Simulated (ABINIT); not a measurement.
# Quasiparticle gap of AgBr (Bromargyrite) in ABINIT, part 2 of 2

Wanted: ground state, empty states, screening and self-energy for AgBr (Bromargyrite).

ABINIT 10.8.3; PBE and many-body steps on it, plane waves. Known limits of the many-body steps: not at the basis limit; d shell near the gap, gap tends to lie low; no spin-orbit coupling.

So far. Step 2 (Ground state): The gap is indirect, with the least direct gap 1.87 eV higher. Step 3 (Bands along the symmetry lines): The gap is 0.676 eV, as in the run before at this level.

### 4. Empty states on the mesh, 6×6×6 mesh, 330 bands

Level of this step: DFT, PBE, plane waves, norm-conserving pseudopotentials (ABINIT).

The sums over transitions need many empty states on a uniform mesh; this step solves for them.

File run.abi:

```
acell 3*1.0 Angstrom
rprim 
  0.000000000000 2.887250000000 2.887250000000
  2.887250000000 0.000000000000 2.887250000000
  2.887250000000 2.887250000000 0.000000000000
ntypat 2
znucl 47 35
natom 2
typat 1 2
xred 
  0.000000000000 0.000000000000 0.000000000000
  0.500000000000 0.500000000000 0.500000000000
pp_dirpath "pseudos"
pseudos "Ag.upf, Br.upf"
ecut 37
ngkpt 6 6 6
nshiftk 1
shiftk 0 0 0
kptopt 1
chksymbreak 0
irdden 1
istwfk *1
nband 330
prtvol 0
optdriver 6
gwr_task "HDIAGO"
paral_kgb 0
occopt 1
indata_prefix "in"
outdata_prefix "out"
tmpdata_prefix "tmp"
```

Launch:

```sh
> OMP_NUM_THREADS=1 mpirun -n 8 abinit run.abi > log
```

Numbers of over 12 decimals in the logs are rounded to 6 here.

The log of the run:

```text
[banner, memory and clock lines left out]
.Version 10.8.3 of ABINIT. v10.8.2 released Aug 2026.

 Symmetries : space group Fm -3 m (#225); Bravais cF (face-center cubic)
[... echo of the input left out ...]
== DATASET  1 ==================================================================
-   mpi_nproc: 8, omp_nthreads: 1 (-1 if OMP is not activated)

--- !DatasetInfo
iteration_state: {dtset: 1, }
dimensions: {natom: 2, nkpt: 16, mband: 330, nsppol: 1, nspinor: 1, nspden: 1, mpw: 3515, }
cutoff_energies: {ecut:  37.0, pawecutdg:  -1.0, }
electrons: {nelect:   2.60000000E+01, charge:   0.00000000E+00, occopt:   1.00000000E+00, tsmear:   1.00000000E-02, }

.Using double precision arithmetic; gwpc =  8

- Reading GS density from: in_DEN

--- Pseudopotential description ------------------------------------------------
- Ag Generated using ONCVPSP code by D. R. Hamann
- 47.00000  19.00000  171031                  znucl, zion, pspdat
12 -101130 2 -1 1538                          pspcod,pspxc,lmax,lloc,mmax
     nproj     2     2     2
  pspatm : epsatm=   27.55768671
         --- l  ekb(1:nproj) -->
             0    9.557566   -0.414742
             1    3.443234   -0.133519
             2   -1.597169   -0.391124
 pspatm: atomic psp has been read  and splines computed

- Br Generated using ONCVPSP code by D. R. Hamann
- 35.00000   7.00000  171031                  znucl, zion, pspdat
12 -101130 2 -1 1098                          pspcod,pspxc,lmax,lloc,mmax
     nproj     2     2     2
  pspatm : epsatm=   11.64859065
         --- l  ekb(1:nproj) -->
             0    8.455549    0.878460
             1    5.292495    0.880691
             2    2.589748    0.385882
 pspatm: atomic psp has been read  and splines computed

   1.01936321E+03                                ecore*ucvol(ha*bohr**3)

 Total charge density [el/Bohr^3]
)     Maximum=    2.1427E+00  at reduced coord.    0.0667    0.9111    0.9778
)     Minimum=    2.0579E-03  at reduced coord.    0.5111    0.4889    0.4889
   Integrated=    2.6000E+01

 === KS gaps after direct diagonalization ===
 Indirect band gap semiconductor
 Fundamental gap:     0.676 (eV)
   VBM:     4.662 (eV) at k: [ 5.0000E-01,  0.0000E+00,  0.0000E+00]
   CBM:     5.338 (eV) at k: [ 0.0000E+00,  0.0000E+00,  0.0000E+00]
 Direct gap:         2.544 (eV) at k: [ 0.0000E+00,  0.0000E+00,  0.0000E+00]

== END DATASET(S) ==============================================================

 -outvars: echo values of variables after computation  --------
           etotal      0.0000000000E+00
            nband         330
             nkpt          16
          spgroup         225
 [... the other variables as echoed above ...]

 Calculation completed.
```

Elapsed: 59 s, on 8 MPI ranks of Arm Neoverse V2, shared host; peak memory 5.8 GiB; 7.9 min of CPU time.

Numbers from this step:

```
gap                                                           : 0.6764 eV
k of the valence top                                          : 0.5, 0, 0
k of the conduction bottom                                    : 0, 0, 0
least direct gap                                              : 2.544 eV
k points computed                                             : 16
lowest point of the top converged band, above the valence top : 186.8742 eV
```

On this mesh the gap is 0.676 eV.

### 5. Screening, 6×6×6 mesh, 322 bands, screening to 272.1 eV

The RPA dielectric matrix is built and inverted for each q.

This step: RPA screening on PBE, plane waves, norm-conserving pseudopotentials.

run.abi, as its differences from that of step 4:

```diff
@@ -20,10 +20,11 @@
 chksymbreak 0
-irdden 1
 istwfk *1
-nband 330
-prtvol 0
-optdriver 6
-gwr_task "HDIAGO"
-paral_kgb 0
 occopt 1
+irdwfk 1
+optdriver 3
+nband 322
+ecuteps 10
+inclvkb 2
+awtr 1
+symchi 1
 indata_prefix "in"
```

The log of the run:

```text
.Version 10.8.3 of ABINIT. v10.8.2 released Aug 2026.

 Symmetries : space group Fm -3 m (#225); Bravais cF (face-center cubic)
[... echo of the input left out ...]
== DATASET  1 ==================================================================
-   mpi_nproc: 8, omp_nthreads: 1 (-1 if OMP is not activated)

--- !DatasetInfo
iteration_state: {dtset: 1, }
dimensions: {natom: 2, nkpt: 16, mband: 322, nsppol: 1, nspinor: 1, nspden: 1, mpw: 3515, }
cutoff_energies: {ecut:  37.0, pawecutdg:  -1.0, }
electrons: {nelect:   2.60000000E+01, charge:   0.00000000E+00, occopt:   1.00000000E+00, tsmear:   1.00000000E-02, }

 SCREENING: Calculation of the susceptibility and dielectric matrices

 Based on a program developped by R.W. Godby, V. Olevano, G. Onida, and L. Reining.
 Incorporated in ABINIT by V. Olevano, G.-M. Rignanese, and M. Torrent.
.Using double precision arithmetic ; gwpc =  8

[... cell and pseudopotentials left out ...]
--------------------------------------------------------------------------------

 ==== K-mesh for the wavefunctions ====
 Number of points in the irreducible wedge :    16
[... list of points left out ...]
 Together with 48 symmetry operations and time-reversal symmetry
 yields   216 points in the full Brillouin Zone.

 ==== Q-mesh for the screening function ====
 Number of points in the irreducible wedge :    16
[... list of points left out ...]
 Together with 48 symmetry operations and time-reversal symmetry
 yields   216 points in the full Brillouin Zone.

 setmesh: FFT mesh size selected  =    32x   32x   32
          total number of points  =        32768

 vcoul_init : cutoff-mode = AUXILIARY_FUNCTION
 q-points for optical limit:   1
     1)      0.000010    0.000020    0.000030

- screening: taking advantage of time-reversal symmetry
- Maximum band index for partially occupied states nbvw = 13
- Remaining bands to be divided among processors   nbcw = 309
- Number of bands treated by each node ~38

 Number of electrons calculated from density =   26.0000; Expected =   26.0000
 average of density, n =  0.080038
 r_s =    1.4395
 omega_plasma =   27.2899 [eV]

 calculating chi0 at frequencies [eV] :
  1    0.000000E+00    0.000000E+00
  2    0.000000E+00    2.728993E+01

--------------------------------------------------------------------------------
  q-point number  1        q = ( 0.000000, 0.000000, 0.000000) [r.l.u.]
--------------------------------------------------------------------------------
[... chi0 elements left out ...]
 For q-point:  0.000010 0.000020 0.000030
  dielectric constant =   5.9522
  dielectric constant without local fields =   6.4975

  Average fulfillment of the sum rule on Im[epsilon] for q-point    1 :     91.47  [%]
[... wings left out ...]
  q-point number  2        q = ( 0.166667, 0.000000, 0.000000) [r.l.u.]
--------------------------------------------------------------------------------
[... chi0 elements left out ...]
  Average fulfillment of the sum rule on Im[epsilon] for q-point    2 :     98.24  [%]

 [... 14 further q-points ...]
```

The job ended after 11 min (8 MPI ranks; peak memory 5.2 GiB; 84 min of CPU time).

Numbers from this step:

```
ε∞ with local fields, on this mesh, along the program's q direction : 5.952
the same without local fields                                       : 6.497
plasma frequency                                                    : 27.29 eV
plane waves in the screening matrix                                 : 531
```

Local fields lower ε∞ by 8 %.

### 6. Self-energy, 6×6×6 mesh, 322 bands, screening to 272.1 eV

The self-energy is evaluated for the states that the input lists, and the levels follow from it, in one-shot runs by the linearised quasiparticle equation.

This step: G0W0 on PBE, plane waves, norm-conserving pseudopotentials.

run.abi, as its differences from that of step 5:

```diff
@@ -23,8 +23,17 @@
 irdwfk 1
-optdriver 3
+optdriver 4
 nband 322
+gwcalctyp 0
+ecutsigx 37
+symsigma 1
+nkptgw 2
+kptgw 
+  0.5000000000 0.0000000000 0.0000000000
+  0.0000000000 0.0000000000 0.0000000000
+bdgw 
+  12 15
+  11 17
 ecuteps 10
-inclvkb 2
-awtr 1
-symchi 1
+irdscr 1
+ppmodel 1
 indata_prefix "in"
```

The log of the run:

```text
.Version 10.8.3 of ABINIT. v10.8.2 released Aug 2026.

 Symmetries : space group Fm -3 m (#225); Bravais cF (face-center cubic)
[... echo of the input left out ...]
== DATASET  1 ==================================================================
-   mpi_nproc: 8, omp_nthreads: 1 (-1 if OMP is not activated)

--- !DatasetInfo
iteration_state: {dtset: 1, }
dimensions: {natom: 2, nkpt: 16, mband: 322, nsppol: 1, nspinor: 1, nspden: 1, mpw: 3515, }
cutoff_energies: {ecut:  37.0, pawecutdg:  -1.0, }
electrons: {nelect:   2.60000000E+01, charge:   0.00000000E+00, occopt:   1.00000000E+00, tsmear:   1.00000000E-02, }

 SIGMA: Calculation of the GW corrections

 Based on a program developped by R.W. Godby, V. Olevano, G. Onida, and L. Reining.
 Incorporated in ABINIT by V. Olevano, G.-M. Rignanese, and M. Torrent.
.Using double precision arithmetic ; gwpc =  8

[... cell and pseudopotentials left out ...]
--------------------------------------------------------------------------------

 ==== K-mesh for the wavefunctions ====
 Number of points in the irreducible wedge :    16
[... list of points left out ...]
 Together with 48 symmetry operations and time-reversal symmetry
 yields   216 points in the full Brillouin Zone.

 ==== Q-mesh for screening function ====
 Number of points in the irreducible wedge :    16
[... list of points left out ...]
 Together with 48 symmetry operations and time-reversal symmetry
 yields   216 points in the full Brillouin Zone.

 vcoul_init : cutoff-mode = AUXILIARY_FUNCTION
 q-points for optical limit:   1
     1)      0.000010    0.000020    0.000030
 setmesh: FFT mesh size selected  =    45x   45x   45
          total number of points  =        91125

 Number of electrons calculated from density =   26.0000; Expected =   26.0000
 average of density, n =  0.080038
 r_s =    1.4395
 omega_plasma =   27.2899 [eV]

 === KS Band Gaps ===
  >>>> For spin  1
   Minimum direct gap =   2.5442 [eV], located at k-point      :   0.0000  0.0000  0.0000
   Fundamental gap    =   0.6764 [eV], Top of valence bands at :   0.5000  0.0000  0.0000
                                       Bottom of conduction at :   0.0000  0.0000  0.0000
 SIGMA fundamental parameters:
 PLASMON POLE MODEL  1
 number of plane-waves for SigmaX                 3479
 number of plane-waves for SigmaC and W            531
 number of plane-waves for wavefunctions          3479
 number of bands                                   322
 number of independent spin polarizations            1
 number of spinorial components                      1
 number of k-points in IBZ                          16
 number of q-points in IBZ                          16
 number of symmetry operations                      48
 number of k-points in BZ                          216
 number of q-points in BZ                          216
 number of frequencies for dSigma/dE                 9
 frequency step for dSigma/dE [eV]                0.25
 number of omega for Sigma on real axis              0
 max omega for Sigma on real axis  [eV]           0.00
 zcut for avoiding poles [eV]                     0.10

 EPSILON^-1 parameters (SCR file):
 dimension of the eps^-1 matrix on file            531
 dimension of the eps^-1 matrix used               531
 number of plane-waves for wavefunctions          3479
 number of bands                                   322
 number of q-points in IBZ                          16
 number of frequencies                               2
 number of real frequencies                          1
 number of imag frequencies                          1

 matrix elements of self-energy operator (all in [eV])

 Perturbative Calculation

--- !SelfEnergy_ee
iteration_state: {dtset: 1, }
kpoint     : [   0.500,    0.000,    0.000, ]
spin       : 1
KS_gap     :    3.789
QP_gap     :    4.751
Delta_QP_KS:    0.962
data: !SigmaeeData |
     Band     E0 <VxcDFT>   SigX SigC(E0)      Z dSigC/dE  Sig(E)    E-E0       E
       12   4.662 -19.753 -24.007   3.053   0.795  -0.258 -20.708  -0.955   3.707
       13   4.662 -19.753 -24.007   3.053   0.795  -0.258 -20.708  -0.955   3.707
       14   8.451  -8.739  -4.786  -3.944   0.832  -0.201  -8.732   0.007   8.458
       15  11.151 -13.265  -7.277  -5.300   0.795  -0.258 -12.718   0.547  11.698

--- !SelfEnergy_ee
iteration_state: {dtset: 1, }
kpoint     : [   0.000,    0.000,    0.000, ]
spin       : 1
KS_gap     :    2.544
QP_gap     :    3.813
Delta_QP_KS:    1.269
data: !SigmaeeData |
     Band     E0 <VxcDFT>   SigX SigC(E0)      Z dSigC/dE  Sig(E)    E-E0       E
       11   2.794 -13.184 -16.650   2.035   0.796  -0.257 -14.322  -1.138   1.656
       12   2.794 -13.184 -16.650   2.035   0.796  -0.257 -14.322  -1.138   1.656
       13   2.794 -13.184 -16.650   2.035   0.796  -0.257 -14.322  -1.138   1.656
       14   5.338 -10.527  -6.644  -3.724   0.826  -0.211 -10.396   0.131   5.469
       15  14.594 -11.302  -6.464  -4.471   0.816  -0.225 -11.003   0.299  14.893
       16  14.594 -11.302  -6.464  -4.471   0.816  -0.225 -11.003   0.299  14.893
       17  14.594 -11.302  -6.464  -4.471   0.816  -0.225 -11.003   0.299  14.893

== END DATASET(S) ==============================================================
================================================================================

 -outvars: echo values of variables after computation  --------
           etotal      0.0000000000E+00
            nband         322
             nkpt          16
          spgroup         225
 [... the other variables as echoed above ...]

 Calculation completed.
```

Wall time 1.8 min (8 MPI ranks); peak memory 6 GiB.

Numbers from this step:

* G0W0 gap on the points computed: 1.762 eV
* starting gap on the mesh: 0.6764 eV
* k of the valence top: 0.5, 0, 0
* k of the conduction bottom: 0, 0, 0
* Z at the valence top: 0.795
* Z at the conduction bottom: 0.826
* least direct G0W0 gap on the computed points: 3.813 eV

The gap on the mesh goes from 0.68 eV to 1.76 eV, a correction of +1.09 eV.

Limits: finite bands, cutoff and mesh; d shell near the gap, gap tends to lie low; no spin-orbit coupling. v1 is the top filled band, c1 the lowest empty one. The levels before and after the correction (eV, zero at the valence-band top of each column):

```tsv
	conduction bottom	valence top
Kohn-Sham	0.68	0.00
G0W0	1.76	0.00
```

```tsv
	level	energy (eV)
Kohn-Sham	(0.5 0 0) v2-v1	0.000
Kohn-Sham	(0.5 0 0) c1	3.789
Kohn-Sham	(0.5 0 0) c2	6.489
Kohn-Sham	Γ v3-v1	-1.868
Kohn-Sham	Γ c1	0.676
Kohn-Sham	Γ c2-c4	9.932
G0W0	(0.5 0 0) v2-v1	0.000
G0W0	(0.5 0 0) c1	4.751
G0W0	(0.5 0 0) c2	7.991
G0W0	Γ v3-v1	-2.051
G0W0	Γ c1	1.762
G0W0	Γ c2-c4	11.186
```

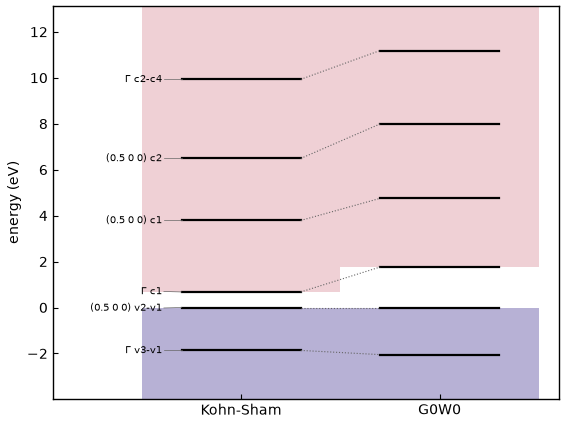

Levels before and after the correction. Shaded: valence and conduction bands.

### 7. Where the time went

Times are wall times on 8 MPI ranks of Arm Neoverse V2, shared host, good to a factor of about two.

```tsv
step	time	share	memory (GiB)
ground state	6.2 s	1 %	0.61
bands along the symmetry lines	8.9 s	1 %	0.54
empty states on the mesh	59 s	7 %	5.8
screening	11 min	78 %	5.2
self-energy	1.8 min	13 %	6.0
```

### 8. Outcome

| Property | Result |
| --- | --- |
| PBE gap | 0.68 eV, indirect |
| G0W0 gap on the mesh | 1.76 eV |
| GW settings | 6×6×6 mesh, 322 bands, screening to 272.1 eV, Godby-Needs plasmon pole |
| known limits | not at the basis limit; d shell near the gap, gap tends to lie low; no spin-orbit coupling |

What this shows: G0W0 moves the gap on the mesh from 0.68 eV to 1.76 eV (+1.09 eV), with Z of 0.80 and 0.83 at the edges. Local fields lower the RPA ε∞ on this mesh from 6.50 to 5.95. Only 2 of the mesh's irreducible points were corrected, so a valley elsewhere could overtake. The dearest step here is «screening». Bands and cutoff are finite, so the gap is not at the basis limit. The miss can reach some tenths of an eV and take either sign; the mesh is an error of its own. In the G0W0 run levels were corrected at 2 k points alone, so a gap called «on the mesh» is the least over those, and an edge elsewhere would be missed. A d shell, filled or nearly so, lies near the gap. One-shot GW converges very slowly in bands there, not always from below, and on a semilocal start the gap tends to come out low; starts rich in exact exchange can overshoot instead. The many-body steps are scalar-relativistic: spin-orbit coupling is not in them.

[Paths, hosts, dates, memory and timing lines, banners, echoed tables and standing remarks are left out of the program output.]

[Logs are printed without paths, hosts, clocks, repeated set-up lines and the standing remarks that a program may print on its own settings, such as how far it seeks lower states.]

[Runs of the session that timed out or met a known fault of the program may be left out.]

[Hosts, paths, dates, database ids (printed as entryN), source tags and the programs' standing remarks are cut or masked in the printed files.]

[G0W0 gaps are taken among the corrected bands and points alone; a level outside them can change the order at an edge.]

[Where the unnamed code stands beside ABINIT at settings called matched, ABINIT's density can come from a denser mesh and the files from another edition; pairs whose starting gaps differed by over 0.03 eV were left out, so agreement reads better than it is.]
